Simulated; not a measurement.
# Relaxation around Mn on the Ge site in Ge₃N₄

Mn on the Ge site in Ge₃N₄, a crystal with space group P6₃/m: charge state −2, in a supercell of 56 atoms whose total spin moment was set to 3 μB. The atoms were relaxed with PBEsol.

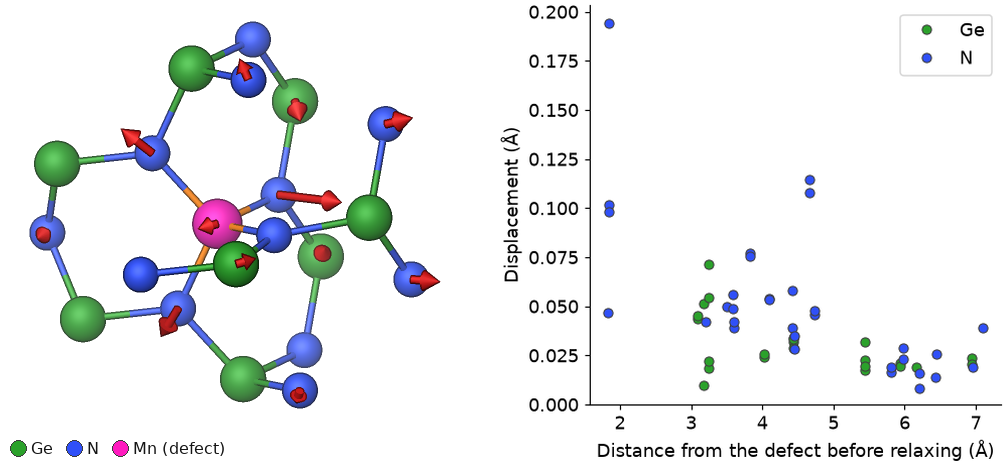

Left: the surroundings of the defect before relaxing, with arrows 8 times as long as the displacements. Right: how far each other atom moves.

The nearest neighbours of the Mn atom are four N. Their distance from it grows from 1.84 to 1.90 Å on average. Most of their motion is sideways. The largest displacement of another atom is 0.19 Å; beyond 4.0 Å, half the shortest distance between a defect and its periodic image, no atom moves by more than 0.12 Å.

Cost of the run (relaxation of atoms, PBEsol, spin-polarised, MnGe23N32, 56 atoms, charge -2, k-mesh 1×1×1, cutoff 420 eV): 3.3 min of wall time on 4 threads of Intel Xeon Platinum 8223CL at 3.00GHz (Skylake/Cascade Lake), shared host.
